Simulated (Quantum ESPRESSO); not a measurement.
# Angle-resolved view of monolayer P, part 5 of 5

Aim: the bands that angle-resolved photoemission would see on monolayer P, and the vacuum level.

Quantum ESPRESSO 7.5; DFT, PBEsol, plane waves, ultrasoft GBRV pseudopotentials, scalar-relativistic.

So far, gap on the k-mesh (eV): step 2 (relaxing the atoms) 0.710; step 3 (self-consistent run) 0.710.

## Step 6: Bands by layer (continued)

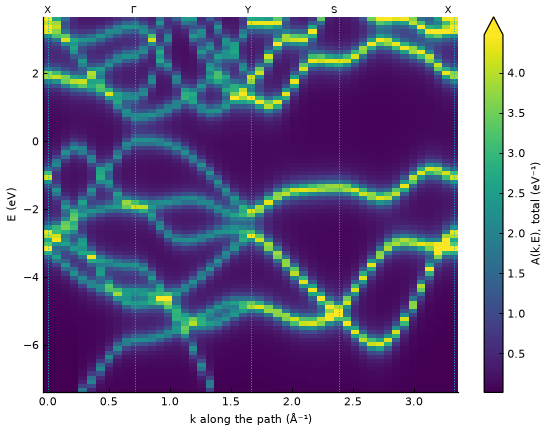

A(k,E), total over k along the path and E. Zero: valence-band maximum.

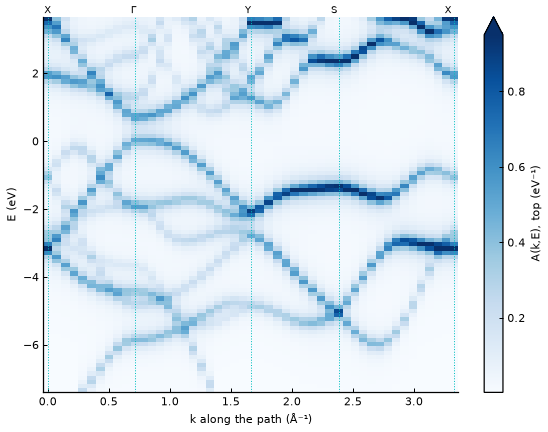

A(k,E), top over k along the path and E. Zero: valence-band maximum.

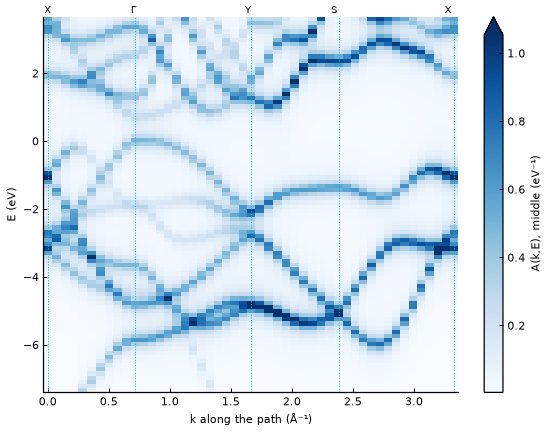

A(k,E), middle over k along the path and E. Zero: valence-band maximum.

Peaks of A(k,E) at the labelled points: for each region the eleven nearest the zero at most, each over 6 % of that point's highest, and the highest may be left out; weight and spread sum the levels within three half widths or 0.3 eV, so near peaks share levels. Peaks of the spectral function, the first 40 of 71 rows:

| point | weight on | E (eV) | A (1/eV) | weight near the peak | rms spread of levels (eV) |
| --- | --- | --- | --- | --- | --- |
| X | total | -3.16 | 4.703 | 4 | 0.223 |
| X | total | -2.72 | 4.721 | 4 | 0.223 |
| X | total | -1.04 | 4.321 | 2 | 0 |
| X | total | 1.94 | 4.352 | 2 | 0 |
| X | total | 3.3 | 5.097 | 4 | 0.161 |
| X | total | 3.6 | 5.084 | 4 | 0.161 |
| X | top | -3.16 | 1.049 | 0.606 | 0.181 |
| X | top | -2.74 | 0.379 | 0.606 | 0.181 |
| X | top | -1.04 | 0.407 | 0.187 | 0 |
| X | top | 1.94 | 0.642 | 0.295 | 0 |
| X | top | 3.6 | 1.14 | 0.672 | 0.139 |
| X | middle | -3.16 | 0.977 | 0.771 | 0.222 |
| X | middle | -2.72 | 0.844 | 0.771 | 0.222 |
| X | middle | -1.04 | 1.235 | 0.576 | 0 |
| X | middle | 1.94 | 0.514 | 0.234 | 0 |
| X | middle | 3.3 | 0.751 | 0.52 | 0.157 |
| X | middle | 3.6 | 0.572 | 0.52 | 0.157 |
| Γ | total | -4.8 | 2.517 | 2 | 0.188 |
| Γ | total | -4.44 | 2.544 | 2 | 0.188 |
| Γ | total | -3.66 | 2.283 | 1 | 0 |
| Γ | total | -1.9 | 4.271 | 2 | 0.014 |
| Γ | total | 0 | 2.293 | 1 | 0 |
| Γ | total | 0.72 | 2.387 | 1 | 0 |
| Γ | total | 1.32 | 2.344 | 1 | 0 |
| Γ | total | 2.54 | 2.281 | 1 | 0 |
| Γ | total | 3.38 | 2.326 | 1 | 0 |
| Γ | top | -4.8 | 0.269 | 0.264 | 0.181 |
| Γ | top | -4.44 | 0.394 | 0.264 | 0.181 |
| Γ | top | -3.68 | 0.138 | 0.054 | 0 |
| Γ | top | -1.9 | 0.558 | 0.26 | 0.013 |
| Γ | top | 0 | 0.512 | 0.225 | 0 |
| Γ | top | 0.72 | 0.591 | 0.26 | 0 |
| Γ | top | 1.32 | 0.284 | 0.112 | 0 |
| Γ | top | 2.54 | 0.243 | 0.105 | 0 |
| Γ | top | 3.38 | 0.135 | 0.045 | 0 |
| Γ | middle | -5.86 | 0.637 | 0.292 | 0 |
| Γ | middle | -4.8 | 0.61 | 0.318 | 0.133 |
| Γ | middle | -3.66 | 0.487 | 0.22 | 0 |
| Γ | middle | -1.9 | 0.321 | 0.147 | 0.014 |
| Γ | middle | 0 | 0.516 | 0.233 | 0 |

States with weight above 0.08 nearest the zero at X of the zone, within the window kept, -7.4 to 3.6 eV (levels that the program groups as degenerate share a row):

| E (eV) | weight, total | weight, top | weight, middle |
| --- | --- | --- | --- |
| -3.16 | 2.00 | 0.48 | 0.42 |
| -2.72 | 2.00 | 0.13 | 0.35 |
| -1.04 | 2.00 | 0.19 | 0.58 |
| 1.93 | 2.00 | 0.29 | 0.23 |
| 3.29 | 2.00 | 0.17 | 0.31 |
| 3.61 | 2.00 | 0.50 | 0.21 |

States with weight above 0.08 nearest the zero at Γ of the zone, within the window kept, -7.4 to 3.6 eV (levels that the program groups as degenerate share a row):

| E (eV) | weight, total | weight, top | weight, middle |
| --- | --- | --- | --- |
| -4.81 | 1.00 | 0.10 | 0.27 |
| -4.44 | 1.00 | 0.17 | 0.05 |
| -3.67 | 1.00 | 0.05 | 0.22 |
| -1.92 | 1.00 | 0.17 | 0.06 |
| -1.89 | 1.00 | 0.09 | 0.08 |
| 0.00 | 1.00 | 0.23 | 0.23 |
| 0.71 | 1.00 | 0.26 | 0.10 |
| 1.31 | 1.00 | 0.11 | 0.21 |
| 2.53 | 1.00 | 0.10 | 0.14 |
| 3.38 | 1.00 | 0.04 | 0.26 |

States with weight above 0.08 nearest the zero at Y of the zone, within the window kept, -7.4 to 3.6 eV (levels that the program groups as degenerate share a row):

| E (eV) | weight, total | weight, top | weight, middle |
| --- | --- | --- | --- |
| -4.84 | 2.00 | 0.15 | 0.63 |
| -2.77 | 2.00 | 0.21 | 0.37 |
| -2.10 | 2.00 | 0.44 | 0.44 |
| 1.26 | 2.00 | 0.24 | 0.34 |
| 1.83 | 2.00 | 0.24 | 0.26 |
| 3.48 | 2.00 | 0.50 | 0.20 |

States with weight above 0.08 nearest the zero at S of the zone, within the window kept, -7.4 to 3.6 eV (levels that the program groups as degenerate share a row):

| E (eV) | weight, total | weight, top | weight, middle |
| --- | --- | --- | --- |
| -5.10 | 2.00 | 0.22 | 0.40 |
| -5.01 | 2.00 | 0.24 | 0.35 |
| -1.37 | 2.00 | 0.49 | 0.30 |
| 2.35 | 2.00 | 0.47 | 0.45 |

## Step 7: What came out

```json
{"ionisation potential": "4.90 eV", "electron affinity (Kohn–Sham)": "4.19 eV"}
```

The valence top of monolayer P lies 4.90 eV below the vacuum and the lowest empty level 4.19 eV. The gap on the path is nearly direct (the least direct gap, at Γ, is within 0.03 eV). At 21.2 eV the valence spectrum has its highest listed peaks within 10.8 eV at 1.6 eV (P 3p), 3.4 eV (P 3p), 4.0 eV (P 3p), 5.1 eV (P 3p) and 5.8 eV (P 3p). At 1486.7 eV the valence spectrum has its highest listed peaks within 15.2 eV at 1.6 eV (P 3s), 3.4 eV (P 3p), 8.6 eV (P 3s), 9.3 eV (P 3s) and 12.4 eV (P 3s). The shell named is the one with most of the intensity, cross sections included, not always the one with most states there. In the main run, from 1486.7 eV towards hard X-rays the P 3s share grows by 19 points, as its cross section falls more slowly with photon energy than those of the shells it gains on. The in-plane lattice is the parent's, not this functional's own, and band edges are sensitive to such strain. The affinity uses the Kohn–Sham gap, which is too small, so the true affinity is lower and the true ionisation potential usually higher.

Wall times in the study that this comes from, which may hold more runs than are used here (P, 4 atoms, cutoff 544.2 eV), on shared hosts:

| program | run | level | k-mesh | hardware | wall time |
| --- | --- | --- | --- | --- | --- |
| Quantum ESPRESSO's pw.x | relaxation of atoms | PBEsol+D3(BJ) | 6×6×1 | 4 MPI ranks of Intel Xeon Platinum 8375C at 2.90GHz (Ice Lake) | 49 s |
| Quantum ESPRESSO's pw.x | SCF | PBEsol | 6×8×1 | 4 MPI ranks of Intel Xeon Platinum 8375C at 2.90GHz (Ice Lake) | 19 s |
| Quantum ESPRESSO's pp.x and average.x | post-processing | PBEsol | 6×8×1 | 1 thread of Intel Xeon Platinum 8375C at 2.90GHz (Ice Lake) | 2.7 s |
| Quantum ESPRESSO's projwfc.x | projections | PBEsol | 6×8×1 | 4 MPI ranks of Intel Xeon Platinum 8375C at 2.90GHz (Ice Lake) | 1.3 s |
| Quantum ESPRESSO's pw.x | bands at fixed density | PBEsol | – | 4 MPI ranks of Intel Xeon Platinum 8375C at 2.90GHz (Ice Lake) | 41 s |

Each time is that of one step. Some steps read the files of earlier runs, which need not all be listed here.

[Logs are printed without paths, hosts, clocks, repeated set-up lines and the standing remarks that a program may print on its own settings, such as how far it seeks lower states.]

[Hosts, paths, dates, database ids (printed as entryN), source tags and the programs' standing remarks are cut or masked in the printed files.]

[Maps of the electrostatic potential energy from the unnamed code leave out the sawtooth potential of an applied field or a dipole correction, so their vacuum need not be flat; work functions include it.]
